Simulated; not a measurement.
## Geometry relaxation, with input and output: ZrS₃ (part 1 of 3)

- system: ZrS₃ (slab, 16 atoms in the cell)
- method: DFT PBE+D3(BJ), scalar-relativistic, plane waves, PAW, no spin polarisation

The structure derives from a Materials Project entry. It belongs to a series of runs on one base structure; here: clean surface, atoms relaxed.

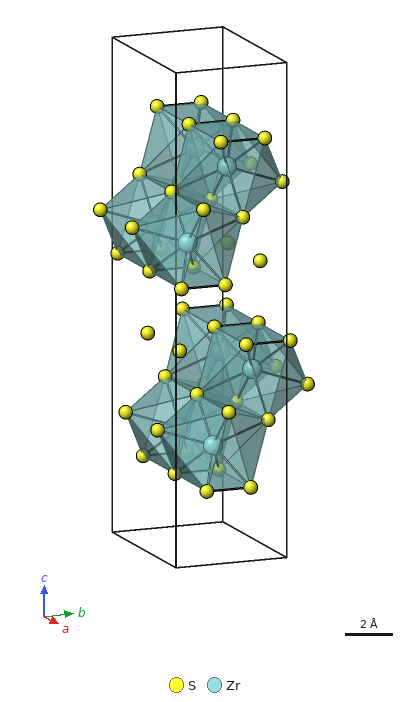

*The starting structure (polyhedral view of the 2 × 1 repeat of the cell, with the vacuum cut short, seen slightly off an axis; polyhedra are completed across the faces of the cell).*

Input:
```yaml
crystal:
  lattice:
    - [3.65162466, 0.0, 0.0]
    - [0.0, 5.17848427, 0.0]
    - [0.0, 0.0, 32.03282745]
  atoms:
    - { symbol: S, position: [0.25, 0.60444956, 0.2653527858] }
    - { symbol: S, position: [0.25, 0.20673619, 0.2654330248] }
    - { symbol: Zr, position: [0.75, 0.40589026, 0.3144145378] }
    - { symbol: S, position: [0.75, 0.90579807, 0.3426011486] }
    - { symbol: S, position: [0.25, 0.40584356, 0.3726654423] }
    - { symbol: Zr, position: [0.25, 0.90575138, 0.400852053] }
    - { symbol: S, position: [0.75, 0.10490545, 0.449833566] }
    - { symbol: S, position: [0.75, 0.70719207, 0.4499138051] }
    - { symbol: S, position: [0.25, 0.37499677, 0.5500861949] }
    - { symbol: S, position: [0.25, 0.9772834, 0.550166434] }
    - { symbol: Zr, position: [0.75, 0.17643747, 0.599147947] }
    - { symbol: S, position: [0.75, 0.67634528, 0.6273345577] }
    - { symbol: S, position: [0.25, 0.17639077, 0.6573988514] }
    - { symbol: Zr, position: [0.25, 0.67629859, 0.6855854622] }
    - { symbol: S, position: [0.75, 0.87545266, 0.7345669752] }
    - { symbol: S, position: [0.75, 0.47773928, 0.7346472142] }
basis:
  ecutwfc: 420.0
  fft_grid_basis: typed
kpoints:
  mp_grid: { grid: [7, 5, 1] }
hamiltonian:
  xc: pbe
  dispersion: d3bj
  pseudopotentials: { kind: paw }
scf:
  occupations: { method: gaussian, width: 0.05 }
output:
  forces: true
  eigenvalues: true
efield:
  axis: 3
  dipole_correction: true
  ramp_width: 0.04
relax:
  adjacent_minimum: "off"
  f_tol: 0.04
  max_steps: 40
```

Launched with:
```bash
dft run input.yaml --threads 2 --pin off --max-ram 4423MiB --backend cpu --events-out ev --progress --plain --runs-dir out
```

Output:
```
Engine: dft, x86_64-unknown-linux-gnu
Pseudopotentials: kind: paw
Pseudopotential: S, paw, valence charge 6, recommended cutoff 420 eV (normal), S.paw
Pseudopotential: Zr, paw, valence charge 12, recommended cutoff 420 eV (normal), Zr.paw
Functional definition: PBE
  parameter kappa = 0.804
  parameter beta = 0.06672455060314922
  exchange = pbe_x(kappa = kappa, mu = beta*pi^2/3)
  correlation = pbe_c(beta = beta)
Crystal: 16 atoms, lattice volume = 605.737 Å³
Basis set: ecut = 420 eV, 11851 PW (Γ), exchange–correlation on 50×72×432 points (8 copies of the dense FFT grid, shifted against one another)
Bands: 76, of which v1, the nominal top of the filled ones, is band 60 counted from 1 (59 counted from 0)
Symmetry: 2 space group operations
k-points: 12 of 35 (time reversal used)
Non-local potential: S, projectors of the file, l = 0: 2, l = 1: 2, l = 2: 2
Non-local potential: Zr, projectors of the file, l = 0: 3, l = 1: 2, l = 2: 2, l = 3: 2
PAW form: soft (Blöchl's): semilocal exchange-correlation on the pseudo side does not see the compensation charge
PAW one-centre angular grid: S, 110 points (default); XC on 64 Gauss nodes
PAW one-centre angular grid: Zr, 590 points (default); XC on 64 Gauss nodes
Initial density: superposition of atomic densities (neutral atoms: chi_scale 0, normalization atom), corrected by the library's trained network
Initial wavefunctions: pseudopotential atomic-orbital guess
Functional: x = pbe(κ = 0.804, μ = 0.2195149727645171), c = pbe(β = 0.06672455060314922)
SCF iter   1: F=—  HF=-27584.843977 eV  |F-HF|=—  |Δ(HF+E_count)|=         —  Δρ=3.43e-3  dr2=1.80e-1  ethr=1.77e-3  p=-0.000 e·Å  D=-2.36e-9 V/Å  ΔV_dip=0.00 eV  dr2_dipole=6.06e-8  V_vac-E_F(+/−)=5.82/5.82 eV  ⟨swp⟩=7.8  Hψ=4226  notcnv=0  defer=13
efield: sawtooth ramp at fractional position 0.9800 (placed from the atoms, in the widest stretch of the axis that holds none; the zero of the levels goes with the place), width 0.0400; the density the first Hamiltonian is built on has a dipole p = -0.000 e·Å; the dipole correction subtracts the counter field D = -2.36e-9 V/Å, which shifts the + side's vacuum level by +0.00 eV against the − side's; the planar-averaged density in the ramp window peaks in size at 6.4e-6 e/Å³
preconditioner: auto → Resta (q_TF=auto, 2.083 Å⁻¹)  ε∞=3.8  [insulator: Δε(μ)=1.155 eV  Ē_g=8.405 eV  σ=0.050 eV  W_gap=1.00  n_scr=76 (ndim 8)  ℏωp=14.2 eV  f_vac=0.430  D(μ)=0.00/eV (n_scr^D=0)  ε∞_Penn≈3.8  vacuum switching on, ρ_ref=5.1e-3 e/Å³]
SCF iter   2: F=—  HF=-27584.830096 eV  |F-HF|=—  |Δ(HF+E_count)|=   1.39e-2  Δρ=1.75e-3  dr2=1.66e-2  ethr=1.50e-4  p=-0.000 e·Å  D=-2.55e-5 V/Å  ΔV_dip=0.00 eV  dr2_dipole=6.99e-8  V_vac-E_F(+/−)=5.58/5.58 eV  ⟨swp⟩=2.8  Hψ=1474  notcnv=0  defer=132
SCF iter   3: F=—  HF=-27584.833124 eV  |F-HF|=—  |Δ(HF+E_count)|=   3.03e-3  Δρ=9.20e-4  dr2=5.25e-3  ethr=1.38e-5  p=0.000 e·Å  D=2.78e-6 V/Å  ΔV_dip=-0.00 eV  dr2_dipole=7.37e-9  V_vac-E_F(+/−)=5.54/5.54 eV  ⟨swp⟩=2.0  Hψ=1163  notcnv=0  defer=132
SCF iter   4: F=—  HF=-27584.835171 eV  |F-HF|=—  |Δ(HF+E_count)|=   2.05e-3  Δρ=1.99e-4  dr2=4.64e-4  ethr=4.38e-6  p=-0.000 e·Å  D=-1.07e-5 V/Å  ΔV_dip=0.00 eV  dr2_dipole=2.18e-8  V_vac-E_F(+/−)=5.45/5.45 eV  ⟨swp⟩=2.1  Hψ=1239  notcnv=0  defer=132
SCF iter   5: F=—  HF=-27584.835169 eV  |F-HF|=—  |Δ(HF+E_count)|=   2.62e-6  Δρ=7.59e-5  dr2=6.06e-5  ethr=3.86e-7  p=0.000 e·Å  D=6.87e-6 V/Å  ΔV_dip=-0.00 eV  dr2_dipole=9.13e-9  V_vac-E_F(+/−)=5.43/5.43 eV  ⟨swp⟩=2.2  Hψ=1379  notcnv=0  defer=132
SCF iter   6: F=-27584.835165 eV  HF=-27584.835173 eV  |F-HF|=8.31e-6  |Δ(HF+E_count)|=   4.50e-6  Δρ=2.49e-5  dr2=1.28e-5  ethr=3.33e-8  p=-0.000 e·Å  D=-1.05e-5 V/Å  ΔV_dip=0.00 eV  dr2_dipole=1.90e-8  V_vac-E_F(+/−)=5.42/5.42 eV  ⟨swp⟩=13.3  Hψ=4523  notcnv=0
SCF 1 converged in 6 iterations: F = -27584.835165 eV  dr2 = 1.28e-5
  greatest PAW one-centre occupation: 0.995 electrons in one spin orbital (limit 2), on the Zr atom at site 10 (counted from 0), in its partial waves of l = 0
relax step   1: F+E_penalty+E_count = -27584.83516492 eV  Δ(F+E_penalty+E_count) = +0.000e0 eV  max|allowed force component| = 4.213e-1 eV/Å  Δτ_max = 0.0000 Å  (6 SCF iters, dr2 threshold 4.00e-5 eV, accepted)
Initial density: handed on by an earlier stage of this run
Initial wavefunctions: those handed on with the density
iter 1 solved again at ethr=2.42e-4 eV; its pass at ethr=3.10e-3 eV (dr2=2.90e-1 eV) is discarded
SCF iter   1: F=—  HF=-27584.832431 eV  |F-HF|=—  |Δ(HF+E_count)|=         —  Δρ=8.15e-3  dr2=2.99e-1  ethr=2.42e-4  p=-0.000 e·Å  D=-1.05e-5 V/Å  ΔV_dip=0.00 eV  dr2_dipole=3.09e-8  V_vac-E_F(+/−)=5.44/5.44 eV  ⟨swp⟩=2.0  Hψ=3778  notcnv=0  defer=124
efield: sawtooth ramp at fractional position 0.9800 (handed on by an earlier solve), width 0.0400; the density the first Hamiltonian is built on has a dipole p = -0.000 e·Å; the dipole correction subtracts the counter field D = -1.05e-5 V/Å, which shifts the + side's vacuum level by +0.00 eV against the − side's; the planar-averaged density in the ramp window peaks in size at 2.3e-7 e/Å³
preconditioner: auto → Resta (q_TF=auto, 2.083 Å⁻¹)  ε∞=3.8  [insulator: Δε(μ)=1.168 eV  Ē_g=8.434 eV  σ=0.050 eV  W_gap=1.00  n_scr=76 (ndim 8)  ℏωp=14.2 eV  f_vac=0.445  D(μ)=0.00/eV (n_scr^D=0)  ε∞_Penn≈3.8  vacuum switching on, ρ_ref=5.2e-3 e/Å³]
SCF iter   2: F=—  HF=-27584.796681 eV  |F-HF|=—  |Δ(HF+E_count)|=   3.58e-2  Δρ=4.10e-3  dr2=6.93e-2  ethr=2.42e-4  p=0.000 e·Å  D=7.44e-6 V/Å  ΔV_dip=-0.00 eV  dr2_dipole=3.43e-9  V_vac-E_F(+/−)=5.33/5.33 eV  ⟨swp⟩=2.2  Hψ=1143  notcnv=0  defer=124
SCF iter   3: F=—  HF=-27584.793978 eV  |F-HF|=—  |Δ(HF+E_count)|=   2.70e-3  Δρ=1.71e-3  dr2=2.10e-2  ethr=5.78e-5  p=-0.000 e·Å  D=-2.46e-6 V/Å  ΔV_dip=0.00 eV  dr2_dipole=5.82e-9  V_vac-E_F(+/−)=5.47/5.47 eV  ⟨swp⟩=2.0  Hψ=1447  notcnv=0  defer=124
SCF iter   4: F=—  HF=-27584.793394 eV  |F-HF|=—  |Δ(HF+E_count)|=   5.84e-4  Δρ=2.67e-4  dr2=9.29e-4  ethr=1.75e-5  p=0.000 e·Å  D=4.22e-6 V/Å  ΔV_dip=-0.00 eV  dr2_dipole=2.09e-10  V_vac-E_F(+/−)=5.44/5.44 eV  ⟨swp⟩=1.9  Hψ=1086  notcnv=0  defer=124
SCF iter   5: F=—  HF=-27584.793291 eV  |F-HF|=—  |Δ(HF+E_count)|=   1.04e-4  Δρ=1.20e-4  dr2=2.88e-4  ethr=7.74e-7  p=0.000 e·Å  D=2.70e-6 V/Å  ΔV_dip=-0.00 eV  dr2_dipole=5.47e-11  V_vac-E_F(+/−)=5.45/5.45 eV  ⟨swp⟩=2.2  Hψ=1303  notcnv=0  defer=124
SCF iter   6: F=—  HF=-27584.793277 eV  |F-HF|=—  |Δ(HF+E_count)|=   1.40e-5  Δρ=4.26e-5  dr2=1.61e-5  ethr=2.40e-7  p=0.000 e·Å  D=3.20e-6 V/Å  ΔV_dip=-0.00 eV  dr2_dipole=7.33e-13  V_vac-E_F(+/−)=5.46/5.46 eV  ⟨swp⟩=2.0  Hψ=1105  notcnv=0  defer=124
SCF iter   7: F=-27584.793278 eV  HF=-27584.793279 eV  |F-HF|=1.25e-6  |Δ(HF+E_count)|=   2.76e-6  Δρ=1.71e-5  dr2=3.21e-6  ethr=9.24e-9  p=0.000 e·Å  D=3.28e-6 V/Å  ΔV_dip=-0.00 eV  dr2_dipole=7.71e-13  V_vac-E_F(+/−)=5.46/5.46 eV  ⟨swp⟩=13.0  Hψ=4513  notcnv=0
SCF 2 converged in 7 iterations: F = -27584.793278 eV  dr2 = 3.21e-6
  greatest PAW one-centre occupation: 0.995 electrons in one spin orbital (limit 2), on the Zr atom at site 5 (counted from 0), in its partial waves of l = 0
relax step   2: F+E_penalty+E_count = -27584.79327807 eV  Δ(F+E_penalty+E_count) = +4.189e-2 eV  max|allowed force component| = 3.337e-1 eV/Å  Δτ_max = 0.1926 Å  (7 SCF iters, dr2 threshold 1.11e-5 eV, rejected (line search))
SCF iter   1: F=—  HF=-27584.894965 eV  |F-HF|=—  |Δ(HF+E_count)|=         —  Δρ=4.46e-3  dr2=8.92e-2  ethr=7.17e-4  p=0.000 e·Å  D=3.28e-6 V/Å  ΔV_dip=-0.00 eV  dr2_dipole=1.61e-10  V_vac-E_F(+/−)=5.44/5.44 eV  ⟨swp⟩=4.9  Hψ=2240  notcnv=0  defer=128
efield: sawtooth ramp at fractional position 0.9800 (handed on by an earlier solve), width 0.0400; the density the first Hamiltonian is built on has a dipole p = 0.000 e·Å; the dipole correction subtracts the counter field D = 3.28e-6 V/Å, which shifts the + side's vacuum level by -0.00 eV against the − side's; the planar-averaged density in the ramp window peaks in size at 3.3e-7 e/Å³
preconditioner: auto → Resta (q_TF=auto, 2.083 Å⁻¹)  ε∞=3.8  [insulator: Δε(μ)=1.205 eV  Ē_g=8.446 eV  σ=0.050 eV  W_gap=1.00  n_scr=76 (ndim 8)  ℏωp=14.2 eV  f_vac=0.436  D(μ)=0.00/eV (n_scr^D=0)  ε∞_Penn≈3.8  vacuum switching on, ρ_ref=5.2e-3 e/Å³]
SCF iter   2: F=—  HF=-27584.883162 eV  |F-HF|=—  |Δ(HF+E_count)|=   1.18e-2  Δρ=2.21e-3  dr2=1.94e-2  ethr=7.43e-5  p=0.000 e·Å  D=2.03e-6 V/Å  ΔV_dip=-0.00 eV  dr2_dipole=3.63e-11  V_vac-E_F(+/−)=5.50/5.50 eV  ⟨swp⟩=2.0  Hψ=1348  notcnv=0  defer=128
SCF iter   3: F=—  HF=-27584.882253 eV  |F-HF|=—  |Δ(HF+E_count)|=   9.09e-4  Δρ=9.29e-4  dr2=6.12e-3  ethr=1.62e-5  p=0.000 e·Å  D=1.06e-6 V/Å  ΔV_dip=-0.00 eV  dr2_dipole=1.82e-11  V_vac-E_F(+/−)=5.44/5.44 eV  ⟨swp⟩=2.0  Hψ=1319  notcnv=0  defer=128
SCF iter   4: F=—  HF=-27584.881973 eV  |F-HF|=—  |Δ(HF+E_count)|=   2.80e-4  Δρ=1.38e-4  dr2=2.02e-4  ethr=5.10e-6  p=0.000 e·Å  D=1.60e-6 V/Å  ΔV_dip=-0.00 eV  dr2_dipole=2.22e-11  V_vac-E_F(+/−)=5.45/5.45 eV  ⟨swp⟩=2.1  Hψ=1122  notcnv=0  defer=128
SCF iter   5: F=—  HF=-27584.882000 eV  |F-HF|=—  |Δ(HF+E_count)|=   2.69e-5  Δρ=5.51e-5  dr2=7.20e-5  ethr=1.68e-7  p=0.000 e·Å  D=9.29e-7 V/Å  ΔV_dip=-0.00 eV  dr2_dipole=3.31e-11  V_vac-E_F(+/−)=5.44/5.44 eV  ⟨swp⟩=2.6  Hψ=1294  notcnv=0  defer=128
SCF iter   6: F=—  HF=-27584.881909 eV  |F-HF|=—  |Δ(HF+E_count)|=   9.06e-5  Δρ=2.26e-5  dr2=5.35e-6  ethr=6.00e-8  p=0.000 e·Å  D=1.48e-6 V/Å  ΔV_dip=-0.00 eV  dr2_dipole=5.10e-12  V_vac-E_F(+/−)=5.44/5.44 eV  ⟨swp⟩=2.0  Hψ=1110  notcnv=0  defer=128
SCF iter   7: F=—  HF=-27584.881910 eV  |F-HF|=—  |Δ(HF+E_count)|=   8.47e-7  Δρ=8.33e-6  dr2=7.44e-7  ethr=4.46e-9  p=0.000 e·Å  D=1.20e-6 V/Å  ΔV_dip=-0.00 eV  dr2_dipole=3.09e-12  V_vac-E_F(+/−)=5.44/5.44 eV  ⟨swp⟩=2.5  Hψ=1291  notcnv=0  defer=128
SCF iter   8: F=-27584.881910 eV  HF=-27584.881910 eV  |F-HF|=4.26e-10  |Δ(HF+E_count)|=   7.86e-8  Δρ=2.22e-6  dr2=5.15e-8  ethr=8.33e-11  p=0.000 e·Å  D=1.42e-6 V/Å  ΔV_dip=-0.00 eV  dr2_dipole=3.47e-12  V_vac-E_F(+/−)=5.44/5.44 eV  ⟨swp⟩=12.7  Hψ=5166  notcnv=0
SCF 3 converged in 8 iterations: F = -27584.881910 eV  dr2 = 5.15e-8
relax step   3: F+E_penalty+E_count = -27584.88191009 eV  Δ(F+E_penalty+E_count) = -4.675e-2 eV  max|allowed force component| = 1.083e-1 eV/Å  Δτ_max = 0.0929 Å  (8 SCF iters, accepted)
```

Run time: the PBE+D3(BJ) relaxation behind this (16 atoms in its input) took 2.3 min of wall time on 2 threads of Intel Xeon Platinum 8375C (Ice Lake), with a peak memory of 1.2 GiB. The host was shared with other jobs. The program was a development build.
